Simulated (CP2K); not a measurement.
**AM1 run of CH3Br (bromomethane)**

What is the vertical singlet–triplet gap of CH3Br (bromomethane) at AM1? 

The results are computed with CP2K 2026.2.

8 further runs of the same task are left out: 6 that didn't finish, 2 set aside as unsound or not needed.

**Experimental background.**

From NIST CCCBDB, for the gas: dipole moment 1.81 D.

How close the calculation comes is told below.

### 1 The system as given

CH3Br: 5 atoms, total charge 0, spin state singlet. SMILES: `CBr`. Geometry: relaxed at PBE0-D4/def2-TZVP.

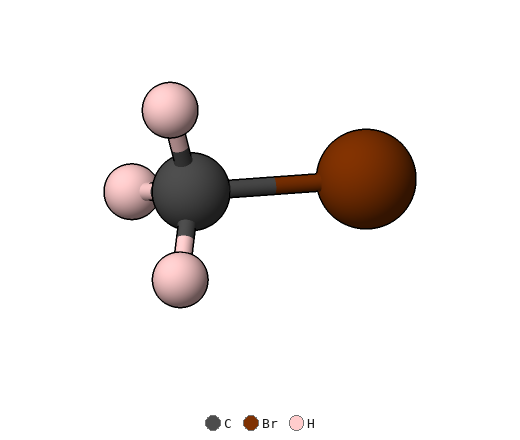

Viewed from a chosen angle; carbon dark grey, bromine brown, hydrogen pink.

### 2 A single-point energy at AM1

File molecule.inp:

```
&GLOBAL
   PROJECT_NAME molecule
   RUN_TYPE ENERGY
   PRINT_LEVEL MEDIUM
&END

&FORCE_EVAL
   METHOD Quickstep
   &DFT
      # Quickstep
      &QS
         METHOD AM1
         EPS_DEFAULT 1.0E-10
         &SE
            &COULOMB
               CUTOFF [angstrom] 50
               RC_RANGE [angstrom] 0
            &END
            &EXCHANGE
               CUTOFF [angstrom] 50
               RC_RANGE [angstrom] 0
            &END
         &END
      &END
      &POISSON
         PERIODIC NONE
         POISSON_SOLVER ANALYTIC
      &END
      &SCF
         SCF_GUESS ATOMIC
         EPS_SCF 1.0E-06
         MAX_SCF 150
         &DIAGONALIZATION
            ALGORITHM STANDARD
         &END
         &MIXING
            METHOD DIRECT_P_MIXING
            ALPHA 0.4
         &END
      &END
      # extra output
      &PRINT
         &MOMENTS
            PERIODIC F
            REFERENCE COM
            MAX_MOMENT 1
         &END
         &MO ON
            ENERGIES T
            OCCUPATION_NUMBERS T
            NDIGITS 6
            &EACH
               QS_SCF 0
            &END
            ADD_LAST NUMERIC
         &END
         &HIRSHFELD OFF
         &END
      &END
   &END
   &SUBSYS
      &CELL
         ABC 17.9 18.1 17.8
         PERIODIC NONE
      &END
      &COORD
         C      8.795650     9.268950     8.916000
         Br     9.903050     7.980950     7.994400
         H      9.418450    10.119050     9.178900
         H      8.395650     8.791250     9.805600
         H      7.996950     9.566550     8.243100
      &END
   &END
&END
```

Run with:

```console
$ OMP_NUM_THREADS=1 cp2k.psmp -i molecule.inp > molecule.out 2>&1
```

Log:

```text
CP2K| version string:                                       CP2K version 2026.2
[...]
 GLOBAL| Method name                                                        CP2K
[...]
 GLOBAL| Run type                                                         ENERGY
[...]
                             - Atoms:                                          5
[...]
                             - Spherical basis functions:                     11
[...]
 Number of electrons:                                                         14
[...]
     1 P_Mix/Diag. 0.40E+00    0.0     0.64782467       -16.6255508857 -1.66E+01
[...]
    14 DIIS/Diag.  0.21E-06    0.0     0.00000036       -19.2162514058 -9.03E-12
  *** SCF run converged in    14 steps ***
  Core-core repulsion energy [eV]:                            440.73525700875263
  Core Hamiltonian energy [eV]:                              -843.85258130400564
  Two-electron integral energy [eV]:                         -239.56693798659677
  Electronic energy [eV]:                                    -963.63605029730400
  Total energy [eV]:                                         -522.90079328855131
  Atomic reference energy [eV]:                               522.66740038204568
  Heat of formation [kcal/mol]:                                -5.38216871052726
[...]
 SE_DIPOLE| Moment [Debye]          0.87624406      -1.01922422      -0.72936426
 SE_DIPOLE| Derivative [a.u.]       0.00000000       0.00000000       0.00000000
 ENERGY| Total FORCE_EVAL ( QS ) energy [hartree]            -19.216251405845494
[...]
```

It took 0.26 s on 1 thread of Arm Neoverse V1, shared host.

### 3 The triplet, same level

File run.inp:

```
&FORCE_EVAL
 METHOD Quickstep
 &DFT
  MULTIPLICITY 3
  SPIN_POLARIZED T
  &QS
   METHOD AM1
   EPS_DEFAULT 1.0E-10
   &SE
    &COULOMB
     CUTOFF [angstrom] 50
     RC_RANGE [angstrom] 0
    &END
    &EXCHANGE
     CUTOFF [angstrom] 50
     RC_RANGE [angstrom] 0
    &END
   &END
  &END
  &POISSON
   PERIODIC NONE
   POISSON_SOLVER ANALYTIC
  &END
  &SCF
   SCF_GUESS ATOMIC
   EPS_SCF 1.0E-06
   MAX_SCF 150
   &DIAGONALIZATION
    ALGORITHM STANDARD
   &END
   &MIXING
    METHOD DIRECT_P_MIXING
    ALPHA 0.4
   &END
  &END
  &PRINT
   &MOMENTS
    PERIODIC F
    REFERENCE COM
    MAX_MOMENT 1
   &END
   &MO ON
    ENERGIES T
    OCCUPATION_NUMBERS T
    NDIGITS 6
    &EACH
     QS_SCF 0
    &END
    ADD_LAST NUMERIC
   &END
   &HIRSHFELD OFF
   &END
  &END
 &END
 &SUBSYS
  &CELL
   ABC 17.9 18.1 17.8
   PERIODIC NONE
  &END
  &COORD
   C      8.795650     9.268950     8.916000
   Br     9.903050     7.980950     7.994400
   H      9.418450    10.119050     9.178900
   H      8.395650     8.791250     9.805600
   H      7.996950     9.566550     8.243100
  &END
 &END
&END
&GLOBAL
 PROJECT_NAME run
 RUN_TYPE ENERGY
 PRINT_LEVEL MEDIUM
&END
```

Run with:

```console
$ OMP_NUM_THREADS=1 cp2k.psmp run.inp > run.out
```

Log:

```text
CP2K| version string:                                       CP2K version 2026.2
[...]
 GLOBAL| Method name                                                        CP2K
[...]
 GLOBAL| Run type                                                         ENERGY
[...]
                             - Atoms:                                          5
[...]
                             - Spherical basis functions:                     11
[...]
 Number of electrons:                                                          8
[...]
     1 P_Mix/Diag. 0.40E+00    0.0     0.37066804       -16.6255508857 -1.66E+01
[...]
    19 DIIS/Diag.  0.12E-06    0.0     0.00000017       -19.1062500421 -4.81E-12
  *** SCF run converged in    19 steps ***
  Core-core repulsion energy [eV]:                            440.73525700875263
  Core Hamiltonian energy [eV]:                              -827.71748614682087
  Two-electron integral energy [eV]:                         -265.85054963177748
  Electronic energy [eV]:                                    -960.64276096270953
  Total energy [eV]:                                         -519.90750395395696
  Atomic reference energy [eV]:                               522.66740038204568
  Heat of formation [kcal/mol]:                                63.64472863358765
[...]
 SE_DIPOLE| Moment [Debye]         -0.74768362       0.80988622       0.48406604
 SE_DIPOLE| Derivative [a.u.]       0.00000000       0.00000000       0.00000000
 ENERGY| Total FORCE_EVAL ( QS ) energy [hartree]            -19.106250042064314
[...]
```

Run time: 0.28 s. Hardware: 1 thread of Arm Neoverse V1, shared host.

### 4 Results

Level: AM1.

```
                                        quantity          value
                           singlet: total energy   -19.21625 Eh
                          singlet: dipole moment         1.53 D
                            singlet: HOMO energy      -10.83 eV
                      singlet: heat of formation  -5.4 kcal/mol
                           triplet: total energy   -19.10625 Eh
                          triplet: dipole moment         1.20 D
     triplet: HOMO energy (highest over α and β)       -7.81 eV
                      triplet: heat of formation  63.6 kcal/mol
vertical energy of the triplet above the singlet       2.993 eV
```

In words: At this shape the triplet lies 2.99 eV (289 kJ/mol) above the singlet. Experiment gives 1.81 D for the dipole moment (NIST CCCBDB), so the computed value is 0.28 D (16 %) too low.
